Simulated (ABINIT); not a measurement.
# Rhodium: vibrational entropy S against temperature, fitted and tested on a withheld row

The database entry behind the starting cell differs from later determinations by our own check (an axis about 0.2 % short against later determinations), so it need not match the best structure at ambient conditions.

System: Rhodium, 1 Rh in the cell, space group Fm-3m. Cell as run: a = 2.657, b = 2.657, c = 2.657 Å, angles 60.0, 60.0, 60.0°, 1 atoms. From the study “Rhodium (Fm-3m): electron-phonon coupling”.

Method: DFT LDA, scalar-relativistic, plane waves, PseudoDojo norm-conserving pseudopotentials (ABINIT 10.8.3). Settings shared by all rows: cutoff 40 Ha, 12×12×12 k-mesh, nonlocal form Legendre, Gaussian occupations, smearing width 0.01 Ha, 4×4×4 q-mesh, DOS mesh 21×21×21. The base run prints -1.3 GPa, mostly the error of a finite basis; the relaxation, with a smoothed and higher cutoff, had brought the cell to rest. These are harmonic frequencies at zero temperature: anharmonic shifts and linewidths and thermal expansion are left out.

Harmonic thermodynamic functions per atom, summed over the density of states scaled to three modes an atom; melting is ignored.

Results; the value marked ? is withheld:

| temperature (K) | vibrational entropy S (J/mol-atom/K) |
| --- | --- |
| 0 | 0.00 |
| 50 | 1.38 |
| 100 | 7.70 |
| 200 | 20.39 |
| 300 | 29.50 |
| 400 | 36.31 |
| 500 | 41.70 |
| 600 | 46.15 |
| 700 | 49.94 |
| 800 | 53.24 |
| 900 | 56.15 |
| 1000 | ? |

Q: Choose a law, fit it, and give the withheld vibrational entropy S (temperature = 1000 K).

**Law.** At high temperature the harmonic entropy is S = 3R [ln(T/θ₀) + 1] + b/T², with kθ₀ the geometric mean of ħω, so S − 3R ln T is a straight line in 1/T² (3R = 24.943 J/(mol K), T in K). Only rows from 300 K up are used. In symbols, S − 3R ln T = c0 + c1 (10⁴/T²), with vibrational entropy S in J/mol-atom/K.

**Fit.** Least squares on 7 rows: the means are 0.0413953 for 10⁴/T² and -113.303 for S − 3R ln T; the sums about the means are Sxx = 0.00744136 and Sxy = 0.0568883. So c1 = Sxy/Sxx = 7.6449 and c0 = -113.303 − c1 × 0.0413953 = -113.62.

| temperature (K) | 10⁴/T² | S − 3R ln T | computed | fit | computed − fit |
| --- | --- | --- | --- | --- | --- |
| 300 | 0.11111 | -112.7717 | 29.50 | 29.501 | -0.001 |
| 400 | 0.0625 | -113.1375 | 36.31 | 36.305 | 0.005 |
| 500 | 0.04 | -113.3135 | 41.70 | 41.699 | 0.001 |
| 600 | 0.027778 | -113.4112 | 46.15 | 46.154 | -0.004 |
| 700 | 0.020408 | -113.4662 | 49.94 | 49.942 | -0.002 |
| 800 | 0.015625 | -113.4969 | 53.24 | 53.236 | 0.004 |
| 900 | 0.012346 | -113.5249 | 56.15 | 56.149 | 0.001 |

The intercept is 3R (1 − ln θ₀), so θ₀ = exp(1 − c0/3R) = 259 K, or 180 cm⁻¹.

**Prediction.** At temperature = 1000 K, 10⁴/T² = 0.01, the fit gives S − 3R ln T = -113.5436, so the law predicts 58.759 J/mol-atom/K. The computed value is 58.76 J/mol-atom/K, within one unit of its last digit of the prediction. The row lies beyond the fitted rows, so this is an extrapolation.

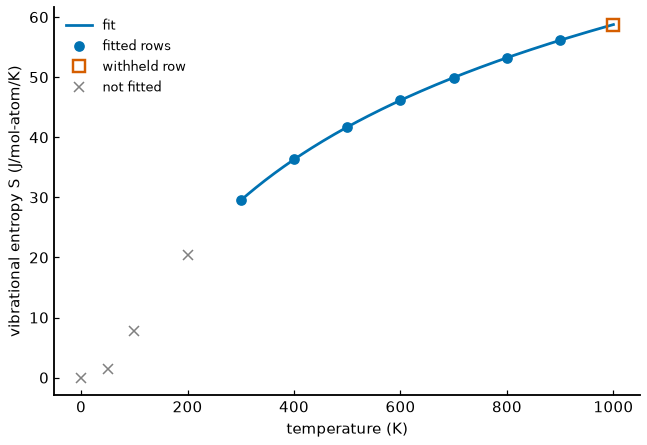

The rows, the fitted law and the withheld row.

Wall times in the study that this comes from, which may hold more runs than are used here (ABINIT, LDA, Rh, 1 atom, k-mesh 12×12×12, cutoff 40 Ha), on shared hosts:

| run | q-mesh | hardware | wall time |
| --- | --- | --- | --- |
| single point | – | 8 MPI ranks of Arm Neoverse V2 | 5.8 s |
| phonons by linear response | 4×4×4 | 8 MPI ranks of Arm Neoverse V2 | 22 min |
| phonon density of states | 4×4×4 | 1 thread of Arm Neoverse V2 | 0.76 s |

Each time is that of one step. Some steps read the files of earlier runs, which need not all be listed here.

[Hosts, paths, dates, database ids (printed as entryN), source tags and the programs' standing remarks are cut or masked in the printed files.]
